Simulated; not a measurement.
# HfSi+ (quartet): correlated methods under varied settings

What do other methods and options give for HfSi+ (quartet) at this geometry, and how long do they take?

Program: an electronic-structure code, Gaussian basis. Level of theory: the settings change from run to run. These are calculated values, not measurements.

13 further runs of the same task are left out: 5 for a known fault of the program, 3 that didn't finish, 5 set aside as unsound or not needed.

## 1. The system

The geometry is a PBE0/def2-TZVP stationary point (not a proven minimum) of the parent state, kept for this charge and spin. No spin-orbit coupling is included. Elements past krypton take def2 core potentials.

2 atoms, charge 1, spin multiplicity 4.

Atoms are counted from 1 here; the program's logs count them from 0.

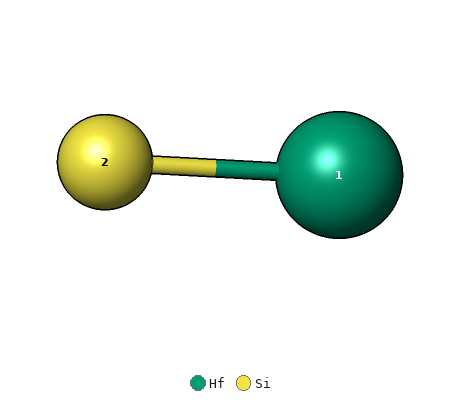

The geometry (hafnium teal, silicon yellow); atoms are numbered from 1 in the order of the file.

## 2. CASSCF(3,6)/def2-SVP

The input, in.yaml:

```yaml
crystal:
  periodic: [false, false, false]
  atoms:
    - {symbol: Hf, position_ang: [0.000000, 0.000000, 0.000000]}
    - {symbol: Si, position_ang: [0.000000, 0.000000, 2.517600]}
basis:
  gaussian: {orbitals: def2-SVP}
total_charge: 1
magnetization: {spin_polarized: false, initial_magnetization: 3}
correlation: {active_space: {window: {electrons: 3, orbitals: 6}}}
scf: {lower_state_search: full}
output: {forces: true}
```

On the command line:

```bash
$ dft run in.yaml --threads 1 --pin off --events-out ev --progress --plain --max-ram 2393MiB
```

Log:

```text
Functional definition: HF
  name "HF"
  cite "Fock, Z. Phys. 61, 126 (1930) doi:10.1007/BF01340294"
  parent pbe
  exchange = exact_x
  correlation = 0
490 factors; integrals over basis functions are off by at most 9.9e-4 eV
mean field evaluation 1: about -9138.1580 eV, gradient 1.9e1 eV
mean field evaluation 2: about -9138.1621 eV, gradient 1.9e1 eV
mean field evaluation 4: about -9140.6209 eV, gradient 1.7e0 eV
mean field evaluation 8: about -9140.6943 eV, gradient 3.7e-1 eV
mean field evaluation 16: about -9140.7213 eV, gradient 1.6e-1 eV
mean field evaluation 32: about -9140.7263 eV, gradient 1.4e-4 eV
mean field evaluation 64: about -9140.1914 eV, gradient 8.8e-5 eV
mean field evaluation 96: about -9140.6455 eV, gradient 4.1e-1 eV
mean field evaluation 128: about -9140.7556 eV, gradient 7.7e-2 eV
mean field evaluation 160: about -9140.4421 eV, gradient 1.7e0 eV
mean field evaluation 192: about -9140.5614 eV, gradient 4.8e-1 eV
mean field evaluation 224: about -9139.5964 eV, gradient 9.2e-1 eV
mean field evaluation 256: about -9140.3254 eV, gradient 2.7e0 eV
mean field evaluation 288: about -9140.6849 eV, gradient 4.1e-1 eV
mean field evaluation 320: about -9121.9019 eV, gradient 8.8e2 eV
mean field evaluation 352: about -9140.3229 eV, gradient 6.7e0 eV
mean field evaluation 384: about -9140.7006 eV, gradient 3.6e-1 eV
mean field evaluation 416: about -9140.2716 eV, gradient 7.8e0 eV
mean field evaluation 448: about -9140.7556 eV, gradient 7.7e-4 eV
mean field evaluation 480: about -9140.6489 eV, gradient 4.1e-6 eV
mean field evaluation 512: about -9140.3790 eV, gradient 2.4e0 eV
mean field evaluation 544: about -9140.7360 eV, gradient 2.4e-1 eV
mean field -9140.75560743 eV, -335.9165727464 hartree, gradient 2.9e-6 eV, S^2 3.750000; 30 other end points of the search recorded, 0 dependent functions left out
reference -9140.75560743 eV, -335.9165727464 hartree; 14, 11 occupied and 36, 39 virtual orbitals, 490 factors
state -9141.38225396 eV, -335.9396015817 hartree
the calculation of the forces begins
Total energy: -9141.38225396 eV, -335.9396015817 hartree
Atom 0 at     0.000000     0.000000     0.000000 Å, force     0.000000     0.000000    -0.941470 eV/Å
Atom 1 at     0.000000     0.000000     2.517600 Å, force    -0.000000    -0.000000     0.941470 eV/Å
Dipole moment:     0.000000     0.000000    -0.130672 e Å
```

It took 7.5 s on 1 thread of Arm Neoverse V2, shared host.

From the report: 20 determinants; active occupations 0.97, 0.96, 0.96, 0.04, 0.04, 0.03.

## 3. HF/def2-SVP

in.yaml, as its differences from that of step 2:

```diff
@@ -9,4 +9,4 @@
 magnetization: {spin_polarized: false, initial_magnetization: 3}
-correlation: {active_space: {window: {electrons: 3, orbitals: 6}}}
-scf: {lower_state_search: full}
-output: {forces: true}
+hamiltonian: {xc: hf}
+scf: {lower_state_search: light}
+output: {orbitals: {seedname: orbitals}}
```

Launched as before.

Log:

```text
Functional definition: HF
  name "HF"
  cite "Fock, Z. Phys. 61, 126 (1930) doi:10.1007/BF01340294"
  parent pbe
  exchange = exact_x
  correlation = 0
490 factors; integrals over basis functions are off by at most 9.9e-4 eV
mean field evaluation 1: about -9138.1580 eV, gradient 1.9e1 eV
mean field evaluation 2: about -9138.1621 eV, gradient 1.9e1 eV
mean field evaluation 4: about -9140.6209 eV, gradient 1.7e0 eV
mean field evaluation 8: about -9140.6943 eV, gradient 3.7e-1 eV
mean field evaluation 16: about -9140.7213 eV, gradient 1.6e-1 eV
mean field evaluation 32: about -9140.7263 eV, gradient 1.4e-4 eV
mean field evaluation 64: about -9140.4839 eV, gradient 1.7e0 eV
mean field evaluation 96: about -9140.7521 eV, gradient 9.7e-2 eV
mean field evaluation 128: about -9140.7403 eV, gradient 1.7e-1 eV
mean field evaluation 160: about -9140.6683 eV, gradient 2.7e-1 eV
mean field evaluation 192: about -9140.4675 eV, gradient 2.6e0 eV
mean field evaluation 224: about -9140.6401 eV, gradient 2.2e-1 eV
mean field evaluation 256: about -9140.5484 eV, gradient 1.5e-1 eV
mean field evaluation 288: about -9140.5465 eV, gradient 5.0e-1 eV
mean field evaluation 320: about -9140.5490 eV, gradient 1.2e-3 eV
mean field evaluation 352: about -9140.4889 eV, gradient 2.9e-1 eV
mean field evaluation 384: about -9138.9391 eV, gradient 1.8e0 eV
mean field evaluation 416: about -9139.0545 eV, gradient 2.7e0 eV
mean field evaluation 448: about -9133.8411 eV, gradient 3.2e1 eV
mean field evaluation 480: about -9137.7462 eV, gradient 5.4e0 eV
mean field evaluation 512: about -9139.7030 eV, gradient 6.4e-1 eV
mean field evaluation 544: about -9132.3220 eV, gradient 8.5e0 eV
mean field -9140.75560743 eV, -335.9165727464 hartree, gradient 5.3e-6 eV, S^2 3.750000; 15 other end points of the search recorded, 0 dependent functions left out
reference -9140.75560743 eV, -335.9165727464 hartree; 14, 11 occupied and 36, 39 virtual orbitals, 490 factors
Total energy: -9140.75560743 eV, -335.9165727464 hartree
```

It took 3 s on 1 thread of Arm Neoverse V2, shared host.

## 4. NEVPT2(3,5)/def2-SVP

in.yaml, as its differences from that of step 3:

```diff
@@ -9,4 +9,4 @@
 magnetization: {spin_polarized: false, initial_magnetization: 3}
-hamiltonian: {xc: hf}
-scf: {lower_state_search: light}
-output: {orbitals: {seedname: orbitals}}
+correlation: {method: sc_nevpt2, electrons: outside_noble_gas, active_space: {window: {electrons: 3, orbitals: 5}}}
+accuracy: high
+output: {forces: true}
```

Same command.

Log:

```text
Functional definition: HF
  name "HF"
  cite "Fock, Z. Phys. 61, 126 (1930) doi:10.1007/BF01340294"
  parent pbe
  exchange = exact_x
  correlation = 0
910 factors; integrals over basis functions are off by at most 3.6e-9 eV
mean field evaluation 1: about -9138.1545 eV, gradient 1.9e1 eV
mean field evaluation 2: about -9138.1620 eV, gradient 1.9e1 eV
mean field evaluation 4: about -9140.6212 eV, gradient 1.7e0 eV
mean field evaluation 8: about -9140.6943 eV, gradient 3.7e-1 eV
mean field evaluation 16: about -9140.7213 eV, gradient 1.6e-1 eV
mean field evaluation 32: about -9140.7264 eV, gradient 1.4e-4 eV
mean field evaluation 64: about -9140.1541 eV, gradient 9.4e-1 eV
mean field evaluation 96: about -9140.4922 eV, gradient 2.2e-4 eV
mean field evaluation 128: about -9140.3438 eV, gradient 1.3e0 eV
mean field evaluation 160: about -9140.6434 eV, gradient 1.0e0 eV
mean field evaluation 192: about -9140.5624 eV, gradient 2.7e-2 eV
mean field evaluation 224: about -9140.5490 eV, gradient 1.1e-4 eV
mean field evaluation 256: about -9140.5091 eV, gradient 2.4e0 eV
mean field evaluation 288: about -9140.6057 eV, gradient 1.4e0 eV
mean field evaluation 320: about -9140.7554 eV, gradient 8.0e-2 eV
mean field evaluation 352: about -9140.7264 eV, gradient 1.1e-6 eV
mean field -9140.75563115 eV, -335.9165736180 hartree, gradient 2.6e-8 eV, S^2 3.750000; 23 other end points of the search recorded, 0 dependent functions left out
reference -9140.75563115 eV, -335.9165736180 hartree; 14, 11 occupied and 36, 39 virtual orbitals, 910 factors
state -9141.16291823 eV, -335.9315411422 hartree
state -9141.16291823 eV, -335.9315411422 hartree; corrected -9144.09243136 eV, -336.0391987641 hartree
the calculation of the forces begins
Total energy: -9144.09243136 eV, -336.0391987641 hartree
Atom 0 at     0.000000     0.000000     0.000000 Å, force    -0.000000    -0.000000    -0.242033 eV/Å
Atom 1 at     0.000000     0.000000     2.517600 Å, force     0.000000     0.000000     0.242033 eV/Å
Dipole moment:    -0.000000    -0.000000    -0.135017 e Å
```

Run time: 17 s. Hardware: 1 thread of Arm Neoverse V2, shared host.

From the report: 4 determinants; active occupations 1.00, 0.95, 0.95, 0.05, 0.05.

## 5. All runs side by side

| level | correlated | functions | energy (eV) | time |
| --- | --- | --- | --- | --- |
| CASSCF(3,6)/def2-SVP |  | 50 | -9141.3823 | 7.5 s |
| HF/def2-SVP |  | 50 | -9140.7556 | 3 s |
| NEVPT2(3,5)/def2-SVP | outside noble gas | 50 | -9144.0924 | 17 s |

## 6. Results

| quantity | value |
| --- | --- |
| runs | 3 |
| quickest | HF/def2-SVP, 3 s |
| slowest | NEVPT2(3,5)/def2-SVP, 17 s |

Total energies in different bases, with other cores or another treatment of relativity can't be set against each other. NEVPT2(3,5)/def2-SVP took 6 times as long as HF/def2-SVP; the jobs differ in more than the method.
